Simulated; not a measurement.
## Atomic calculation, with input and output: I³⁺

System: the I³⁺ ion in the configuration [Kr] 4d10 5s2 5p2.
Method: scalar-relativistic Kohn-Sham, exchange-only B88, spin-unpolarised, spherical densities, finite nucleus (the in-house radial solver).

The input:
```
Z 53
configuration [Kr] 4d10 5s2 5p2 6s0 4f0 5d0 6p0
relativity scalar-relativistic
functional b88,
spin unpolarised
nucleus finite rms 4.75 fm
c 137.035999084
```

Energies in input and log are in hartree, lengths in bohr (the nuclear radius in fm).

Hardware: 1 thread of Arm Neoverse N1, 77 GiB of memory available, shared host.

Launched within a batch (the task file carries these settings):
```bash
python <driver script> task.json out
```

Log:
```
1s      1   2.0000       -1213.42284549
2s      1   2.0000        -188.45215017
2p      1   6.0000        -169.28275975
3s      1   2.0000         -38.93817175
3p      1   6.0000         -32.72589705
3d      1  10.0000         -23.41585835
4s      1   2.0000          -7.76643892
4p      1   6.0000          -5.81784770
4d      1  10.0000          -2.97432244
5s      1   2.0000          -1.66902288
5p      1   2.0000          -1.22448683
6s      1   0.0000          -0.62573650
4f      1   0.0000          -0.45537852
5d      1   0.0000          -0.67328714
6p      1   0.0000          -0.49838936
Etot -7112.028582695946
Ekin 7467.465162914083
Encl -17153.93996051974
Eh 2752.5160790674486
Exc -178.0698641577382
err 3.2606566808302084e-09
it 16
```

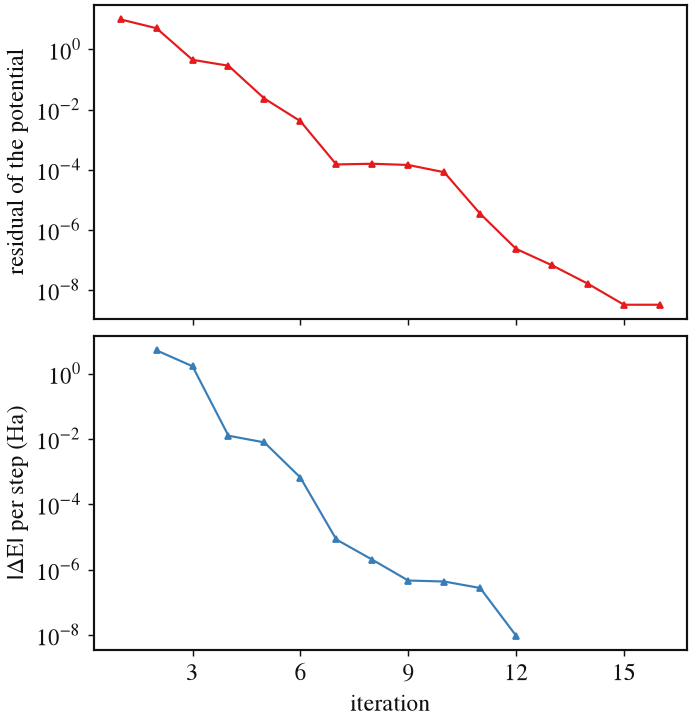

Fig. 1: Convergence: residual of the potential and change of the energy from step to step (the smallest changes aren't drawn) against the iteration. The residual falls almost steadily, with no more than small rises or pauses. It goes from 9.9 to 3.3×10⁻⁹ in 16 steps.

Orbitals:

```tsv
orbital	occupation	energy (eV)	⟨r⟩ (bohr)	outer maximum (bohr)
1s	2	−33018.9	0.02722	0.0175
2s	2	−5128.0	0.1172	0.0991
2p	6	−4606.4	0.1025	0.0795
3s	2	−1059.6	0.3141	0.286
3p	6	−890.517	0.3122	0.279
3d	10	−637.178	0.2886	0.232
4s	2	−211.336	0.7395	0.680
4p	6	−158.312	0.7913	0.715
4d	10	−80.935	0.9167	0.777
5s	2	−45.416	1.834	1.65
5p	2	−33.320	2.125	1.89
5d	0	−18.321	2.971	2.59
6s	0	−17.027	3.987	3.78
4f	0	−12.391	2.703	2.08
```

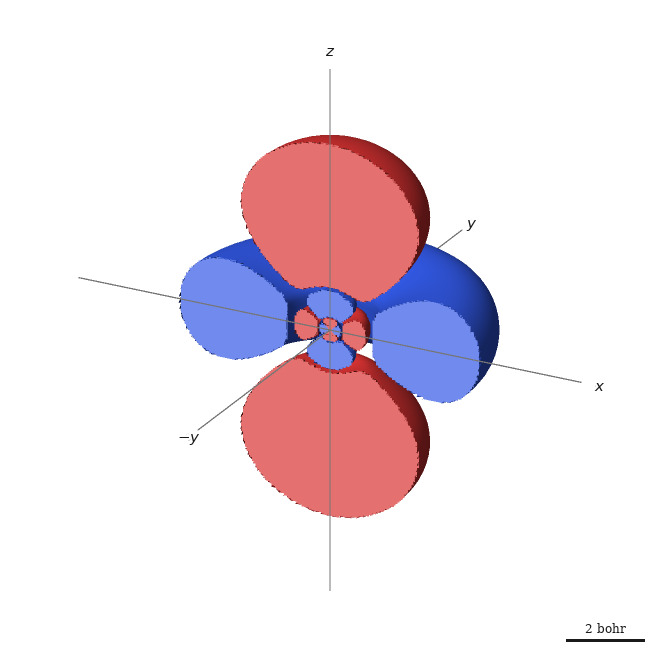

Fig. 2: The 5d(z²) orbital. The surface of constant |ψ| that holds about 90 % of the electron is drawn, red where ψ is positive and blue where it is negative, with the half in front of the xz plane cut away and the cut face painted. The radial function comes from the spherical calculation and is multiplied by a real spherical harmonic; the overall sign is chosen so that the largest lobe of P(r) is positive; at the scalar-relativistic level it is the large component. It has two nodal cones about z and 2 radial nodes, at r = 0.344 and 1.14 bohr. The outermost maximum of P² lies at 2.59 bohr, ⟨r⟩ = 2.97 bohr, 90 % of the charge lies within 4.37 bohr, and the eigenvalue is −18.3 eV (the orbital is empty).

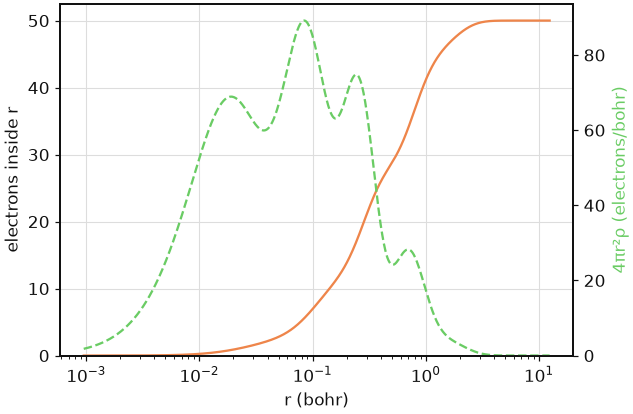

Fig. 3: The number of electrons inside radius r (solid) and the radial density 4πr²ρ (dashed). The count levels off at 50 electrons. Half of them lie within 0.375 bohr, 90 % within 1.33 bohr and 99 % within 2.77 bohr. The radial density has minima at 0.0370, 0.159 and 0.511 bohr, where the count stands at 2.0, 11.1 and 29.0; these part the shells that the density resolves.

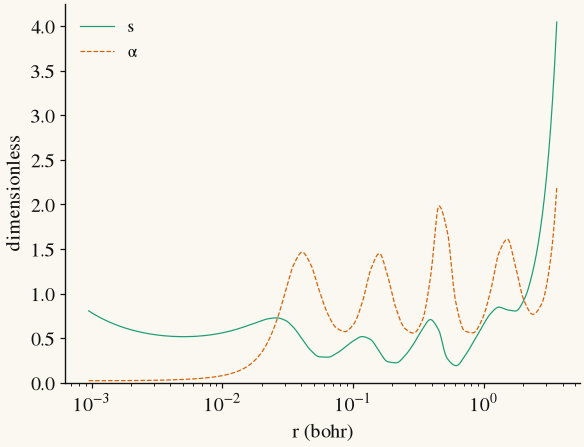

Fig. 4: The reduced density gradient s and the kinetic indicator α = (τ − τW)/τunif, the ingredients of GGAs and meta-GGAs. s starts near 0.81 at the inner end, has maxima between the shells at r = 0.026 bohr (0.73), 0.12 bohr (0.52), 0.39 bohr (0.71) and 1.3 bohr (0.85), and grows in the tail, to 4.0 at 3.6 bohr. α peaks at r = 0.041 bohr (1.5), 0.16 bohr (1.4), 0.45 bohr (2.0) and 1.5 bohr (1.6), where shells overlap, and is small where one s orbital dominates. In the tail α rises again, to 2.2 at the end, as it does where the highest occupied level has l > 0.

Key numbers:

```tsv
quantity	value
outcome	converged
total energy	−7112.0286 hartree
kinetic energy	7467.4652 hartree
electron–nucleus energy	−17153.9400 hartree
Hartree energy	2752.5161 hartree
exchange–correlation energy	−178.069864 hartree
radius at density 0.001 e/bohr³	3.67 bohr
SCF iterations	16
```

Cost: the run behind this took 0.17 s of wall time on one thread of Arm Neoverse N1. The machine was shared, so the time is rough.
